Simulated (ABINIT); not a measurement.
# NaI: electron bands

NaI in the cubic space group Fm3̄m, with a = 6.473 Å. The plot shows bands computed with PBE in ABINIT (a plane-wave cutoff of 1034 eV). Dots are the computed points. Zero is the top of the valence band.

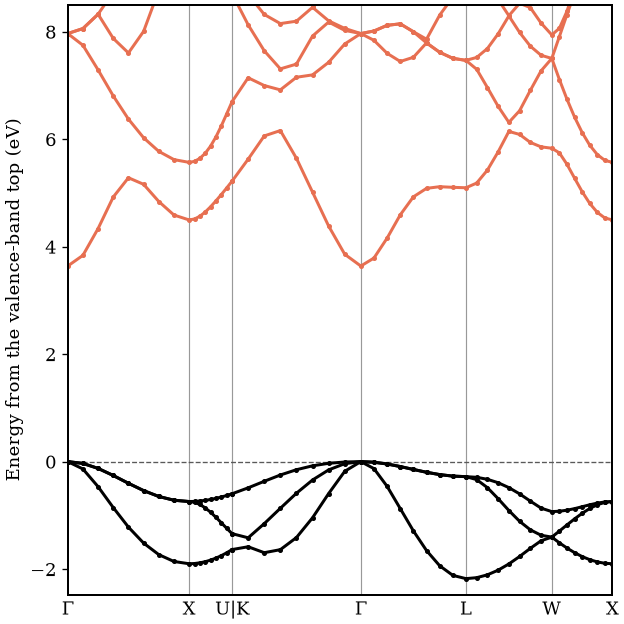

Both band edges lie at Γ on this path. The smallest gap on the path, 3.64 eV, is a vertical one to within 0.01 eV. The uppermost set of filled bands, three in number, spans 2.2 eV on these lines. PBE as a rule gives too small a gap, so the measured one is probably larger. Spin–orbit coupling is left out; with I in the crystal it would split and shift some of these bands, gaps included.

| point | highest filled (eV) | lowest empty (eV) | difference (eV) |
| --- | --- | --- | --- |
| Γ | 0.00 | 3.64 | 3.64 |
| X | −0.74 | 4.50 | 5.24 |
| U | −0.60 | 5.22 | 5.82 |
| K | −0.60 | 5.22 | 5.82 |
| L | −0.28 | 5.10 | 5.38 |
| W | −0.93 | 5.83 | 6.76 |

Measured cost of this study's runs, whether or not they are used above (ABINIT, PBE, NaI, 2 atoms, cutoff 38 Ha), all on 8 MPI ranks of Arm Neoverse V2, shared host:

| run | k-mesh | wall time |
| --- | --- | --- |
| SCF | 6×6×6 | 6.1 s |
| bands | – | 8.1 s |

Each time is that of one step. Some steps read the files of earlier runs, which need not all be listed here.
